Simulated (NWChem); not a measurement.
# AlCl (SMILES [Al][Cl]) at 6 levels

Wanted: a comparison of 6 runs (M06-L/aug-cc-pVTZ, PBE0/aug-cc-pVTZ, B3LYP/aug-cc-pVTZ, BHLYP/aug-cc-pVTZ, CAM-B3LYP/aug-cc-pVTZ, wB97X/aug-cc-pVTZ) of AlCl. 

The calculation is run with NWChem 7.3.0.

2 further runs of the same task are left out: 2 set aside as unsound or not needed.

**Experimental background.**

For the free AlCl molecule, ultraviolet absorption in laser-ablated gas cooled by helium puts the A¹Π(v′=0) ← X¹Σ⁺(v=0) Q branch of Al³⁵Cl, a peak of overlapping lines, at 38237.4877 ± 0.0005 cm⁻¹ [1]. Laser-induced fluorescence in a cryogenic buffer-gas beam used the same Q transitions, at a nominal wavelength of 261.5 nm [2]. A Dunham fit to the absorption data, which cover only the 0–0 and 1–1 bands, gives a minimum-to-minimum energy Tₑ of 38253.22 ± 0.02 cm⁻¹ [1]. The Q-branch peak lies about 16 cm⁻¹ below this, chiefly because the zero-point energy is smaller in the A state.

For the A state, the fit gives harmonic frequencies ωₑ of 452.54 ± 0.05 cm⁻¹ (Al³⁵Cl) and 447.19 ± 0.05 cm⁻¹ (Al³⁷Cl) [1]; anharmonicity puts the fundamentals about 11 cm⁻¹ lower. The rotational constants Bₑ are 0.24535 ± 0.00002 and 0.23958 ± 0.00002 cm⁻¹, respectively [1]. The equilibrium bond length is reported as 2.1220 Å [1], but Bₑ implies a bond about 0.002 Å longer, so the third decimal is doubtful.

For the a³Π₁ state, two experimental Tₑ values quoted from earlier work are 24593.84 and 24855.46 cm⁻¹ [1]. Their difference is close to the zero-point energy of the triplet state, so the higher value may refer to its v=0 level, counted from the ground-state minimum, rather than to its own minimum. The same two experiments give a³Π₁–a³Π₀ splittings of 65.84 and 62.36 cm⁻¹, and a³Π₂–a³Π₁ splittings of 64.16 and 64.29 cm⁻¹ [1]; the spread is thus much larger for the lower interval.

Sources

[1] "Spectroscopy on the $A^1\Pi \leftarrow X^1\Sigma^+$ Transition of Buffer-Gas Cooled AlCl" (2021, arXiv:2105.01211)
[2] "Low Duty Cycle Pulsed UV Technique for Spectroscopy of Aluminum Monochloride" (2024, arXiv:2406.03483)

The runs below aren't set against these values.

### Step 1. The system as given

The species is AlCl (2 atoms), meant as a singlet with charge 0. As SMILES, `[Al][Cl]`. The Al1–Cl2 distance was set to 3.195 Å, away from the relaxed value.

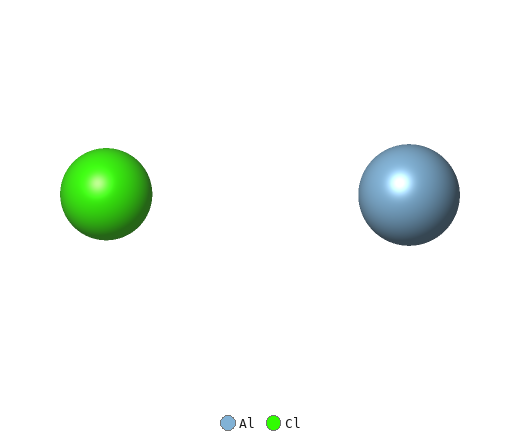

The structure, seen from a chosen angle (aluminium light blue, chlorine green).

### Step 2. A single-point energy at M06-L/aug-cc-pVTZ (run 1)

run.py reads:

```python
from ase import Atoms
from ase.calculators.nwchem import NWChem

system = Atoms(['Al', 'Cl'], positions=[
    [0.000000, 0.000000, -1.065087],
    [0.000000, 0.000000, 2.130113],
])

calc = NWChem(
    label='nw',
    theory='dft',
    memory='2200 mb',
    basis='aug-cc-pVTZ',
    basispar='spherical bse',
    dft={'xc': 'm06-l', 'mult': '1', 'grid': 'fine', 'convergence': 'energy 1e-08', 'iterations': '100', 'mulliken': None, 'print': 'low'},
    task='energy',
)
system.calc = calc

print(f"energy = {system.get_potential_energy():.6f} eV")
```

On the command line:

```
$ export ASE_NWCHEM_COMMAND="nwchem PREFIX.nwi > PREFIX.nwo"
$ python run.py
```

The program printed:

```text
energy = -19119.341703 eV
```

The calculator wrote nw.nwi:

```
title "nw"

permanent_dir nw

scratch_dir nw

start nw

geometry units angstrom nocenter noautosym noautoz
  Al 0.0000000000000000e+00 0.0000000000000000e+00 -1.0650869999999999e+00
  Cl 0.0000000000000000e+00 0.0000000000000000e+00 2.1301130000000001e+00
end

memory 2200 mb

basis spherical bse noprint
   * library aug-cc-pVTZ
end

dft
  xc m06-l
  mult 1
  grid fine
  convergence energy 1e-08
  iterations 100
  mulliken
  print low
end

task dft energy
```

nw.nwo:

```text
Northwest Computational Chemistry Package (NWChem) 7.3.0
             --------------------------------------------------------

           Job information
           ---------------

    nwchem branch   = 7.3.0
    use scalapack   = T
    input           = nw.nwi
    prefix          = nw.
    data base       = nw/nw.db
    status          = startup
    nproc           =        1

           Memory information
           ------------------

    heap     =     72089596 doubles =      550.0 Mbytes
    stack    =     72089601 doubles =      550.0 Mbytes
    global   =    144179200 doubles =     1100.0 Mbytes (distinct from heap & stack)
    total    =    288358397 doubles =     2200.0 Mbytes
    verify   = yes
    hardfail = no

           Directory information
           ---------------------

  0 permanent = nw
  0 scratch   = nw

                                NWChem Input Module
                                -------------------

                                        nw
                                        --

[... 21 lines left out ...]
            Nuclear Dipole moment (a.u.)
[... 34 lines left out ...]
   convergence    iter        energy       DeltaE   RMS-Dens  Diis-err    time
[... 13 lines left out ...]
         Total DFT energy =     -702.622853756108
      One electron energy =    -1046.392497734069
           Coulomb energy =      353.956419185797
    Exchange-Corr. energy =      -46.787980775228
 Nuclear repulsion energy =       36.601205567393

 Numeric. integr. density =       30.000000001517

     Total iterative time =     51.7s

     ---------------------------------------------
      Total Density - Mulliken Population Analysis
     ---------------------------------------------

    Atom       Charge   Shell Charges
 -----------   ------   -------------------------------------------------------
    1 Al  13    12.38   2.00  1.95  0.31  1.19  0.61 -0.05  5.23  0.78  0.20  0.13 -0.00  0.00  0.01  0.01  0.00  0.01
    2 Cl  17    17.62   2.00  1.88  0.18  1.21  0.71 -0.01  5.82  1.10  2.81  1.84  0.06  0.00  0.00  0.00  0.00  0.00

     -------------------------------------------
      Total Density - Lowdin Population Analysis
     -------------------------------------------

    Atom       Charge   Shell Charges
 -----------   ------   -------------------------------------------------------
    1 Al  13    12.56   1.99  1.51  0.68  1.05  0.52  0.12  4.69  1.26  0.22  0.22  0.02  0.00  0.06  0.08  0.00  0.12
    2 Cl  17    17.44   1.98  1.35  0.66  1.09  0.63  0.16  5.07  1.68  2.79  1.70  0.30  0.00  0.00  0.03  0.00  0.00

 Task  times  cpu:       53.6s     wall:       53.6s
 Total times  cpu:       53.6s     wall:       53.6s
```

It took 55 s on 1 thread of Intel Xeon Platinum 8375C at 2.90GHz (Ice Lake), shared host; peak memory 0.11 GiB.

### Step 3. The energy at PBE0/aug-cc-pVTZ (run 2)

a.nw reads:

```
start a
title "AlCl"
memory total 2200 mb
charge 0

geometry units angstrom noautosym nocenter noautoz
 Al       0.000000       0.000000      -1.065087
 Cl       0.000000       0.000000       2.130113
end

basis spherical bse
 Al library aug-cc-pVTZ
 Cl library aug-cc-pVTZ
end

dft
 xc pbe0
 grid fine
 convergence energy 1e-08
 iterations 100
 mulliken
 print low
end

task dft energy
```

On the command line:

```
$ nwchem a.nw > a.out
```

The program printed:

```text
[...]
 d= 0,ls=0.0,diis     1   -702.2973381886 -7.39D+02  2.52D-02  4.17D-01     5.2
[...]
 d= 0,ls=0.0,diis    10   -702.3721340902 -4.74D-09  7.27D-07  2.45D-09    34.7
         Total DFT energy =     -702.372134090219
      One electron energy =    -1046.104746449052
           Coulomb energy =      353.628969491674
    Exchange-Corr. energy =      -46.497562700234
 Nuclear repulsion energy =       36.601205567393
[...]
      Total Density - Mulliken Population Analysis
     ---------------------------------------------
    Atom       Charge   Shell Charges
 -----------   ------   -------------------------------------------------------
    1 Al  13    12.34   2.00  1.91  0.30  1.24  0.56 -0.02  5.23  0.78  0.19  0.13 -0.00  0.01  0.02  0.00  0.00  0.00
    2 Cl  17    17.66   2.00  1.84  0.24  1.18  0.72  0.03  5.80  1.12  2.80  1.80  0.13  0.00  0.00  0.01  0.00  0.00
[...]
```

Run time: 36 s. Hardware: 1 thread of Intel Xeon Platinum 8375C at 2.90GHz (Ice Lake), shared host; peak memory 0.11 GiB.

Runs 3 to 5 aren't shown in full; the table further down has their settings and results.

### Step 4. A single-point energy at wB97X/aug-cc-pVTZ (run 6)

alcl.xyz reads:

```xyz
2
AlCl
Al     0.000000     0.000000    -1.065087
Cl     0.000000     0.000000     2.130113
```

run.py reads:

```python
from ase.io import read
from ase.calculators.nwchem import NWChem

mol = read('alcl.xyz')

calc = NWChem(
    label='alcl',
    theory='dft',
    memory='2200 mb',
    basis='aug-cc-pVTZ',
    basispar='spherical bse',
    dft={'xc': 'wb97x', 'mult': '1', 'grid': 'fine', 'convergence': 'energy 1e-08', 'iterations': '100', 'mulliken': None},
    task='energy',
)
mol.calc = calc

print(f"energy = {mol.get_potential_energy():.6f} eV")
print("dipole (e A):", mol.get_dipole_moment().round(4))
```

On the command line:

```
$ export ASE_NWCHEM_COMMAND="nwchem PREFIX.nwi > PREFIX.nwo"
$ python run.py
```

The program printed:

```text
energy = -19119.408659 eV
dipole (e A): [-0.     -0.     -1.9219]
```

The calculator wrote alcl.nwi:

```
title "alcl"

permanent_dir alcl

scratch_dir alcl

start alcl

geometry units angstrom nocenter noautosym noautoz
  Al 0.0000000000000000e+00 0.0000000000000000e+00 -1.0650869999999999e+00
  Cl 0.0000000000000000e+00 0.0000000000000000e+00 2.1301130000000001e+00
end

memory 2200 mb

basis spherical bse noprint
   * library aug-cc-pVTZ
end

dft
  xc wb97x
  mult 1
  grid fine
  convergence energy 1e-08
  iterations 100
  mulliken
end

task dft energy
```

alcl.nwo:

```text
Northwest Computational Chemistry Package (NWChem) 7.3.0
             --------------------------------------------------------

           Job information
           ---------------

    nwchem branch   = 7.3.0
    use scalapack   = T
    input           = alcl.nwi
    prefix          = alcl.
    data base       = alcl/alcl.db
    status          = startup
    nproc           =        1

           Memory information
           ------------------

    heap     =     72089596 doubles =      550.0 Mbytes
    stack    =     72089601 doubles =      550.0 Mbytes
    global   =    144179200 doubles =     1100.0 Mbytes (distinct from heap & stack)
    total    =    288358397 doubles =     2200.0 Mbytes
    verify   = yes
    hardfail = no

           Directory information
           ---------------------

  0 permanent = alcl
  0 scratch   = alcl

                                NWChem Input Module
                                -------------------

                                       alcl
                                       ----

[... 49 lines left out ...]
  convergence criterion.
[... 18 lines left out ...]
          Convergence on energy requested:  1.00D-08
[... 1 line left out ...]
          Convergence on gradient requested:  5.00D-04
[... 28 lines left out ...]
          Convergence Information
[... 2 lines left out ...]
          total energy or number of iterations.
[... 27 lines left out ...]
 1-e energy   =   -1044.681732
[... 24 lines left out ...]
   convergence    iter        energy       DeltaE   RMS-Dens  Diis-err    time
[... 15 lines left out ...]
      One electron energy =    -1046.198512578773
[... 1 line left out ...]
    Exchange-Corr. energy =      -46.757238738748
[... 6 lines left out ...]
                       DFT Final Molecular Orbital Analysis
[... 744 lines left out ...]
     -------------------------------------------
      Total Density - Lowdin Population Analysis
     -------------------------------------------

    Atom       Charge   Shell Charges
 -----------   ------   -------------------------------------------------------
    1 Al  13    12.52   1.99  1.50  0.68  1.04  0.52  0.13  4.69  1.26  0.18  0.20  0.02  0.00  0.08  0.09  0.01  0.13
    2 Cl  17    17.48   1.98  1.34  0.67  1.06  0.62  0.18  5.06  1.71  2.78  1.72  0.33  0.00  0.00  0.03  0.00  0.00

 center of mass
 --------------
 x =   0.00000000 y =   0.00000000 z =   1.39554896

 moments of inertia (a.u.)
 ------------------
         555.261811819937           0.000000000000           0.000000000000
           0.000000000000         555.261811819937           0.000000000000
           0.000000000000           0.000000000000           0.000000000000

     Multipole analysis of the density
     ---------------------------------

     L   x y z        total         alpha         beta         nuclear
     -   - - -        -----         -----         ----         -------
     0   0 0 0     -0.000000    -15.000000    -15.000000     30.000000

     1   1 0 0     -0.000000     -0.000000     -0.000000      0.000000
[... 8 lines of this table left out ...]
     2   0 0 2    -26.156545   -177.137998   -177.137998    328.119452

 Task  times  cpu:       97.7s     wall:       97.7s
 Total times  cpu:       97.7s     wall:       97.7s
```

It took 99 s on 1 thread of Intel Xeon Platinum 8375C at 2.90GHz (Ice Lake), shared host; peak memory 0.11 GiB.

### Step 5. Overview of the runs

```
run                  level  energy (Eh)  wall time
  1      M06-L/aug-cc-pVTZ  -702.622854       55 s
  2       PBE0/aug-cc-pVTZ  -702.372134       36 s
  3      B3LYP/aug-cc-pVTZ  -702.682749       35 s
  4      BHLYP/aug-cc-pVTZ  -702.645862       36 s
  5  CAM-B3LYP/aug-cc-pVTZ  -702.658139       95 s
  6      wB97X/aug-cc-pVTZ  -702.625314       99 s
```

### Step 6. Results

| quantity | value |
| --- | --- |
| run 6: total energy | -702.62531 Eh |
| run 6: dipole moment | 9.23 D |
| run 6: HOMO energy | -8.97 eV |
| run 6: LUMO energy | -1.31 eV |
| run 6: HOMO–LUMO gap | 7.66 eV |

Over runs 3, 4, 5, 6 the dipole moment (its size) runs from 8.50 D (B3LYP/aug-cc-pVTZ) to 9.23 D (wB97X/aug-cc-pVTZ). Over runs 3, 4, 6 the HOMO–LUMO gap runs from 3.19 eV (B3LYP/aug-cc-pVTZ) to 7.66 eV (wB97X/aug-cc-pVTZ). Totals of different functionals can't be ranked against each other. All runs together took 5.9 min, the longest 99 s.
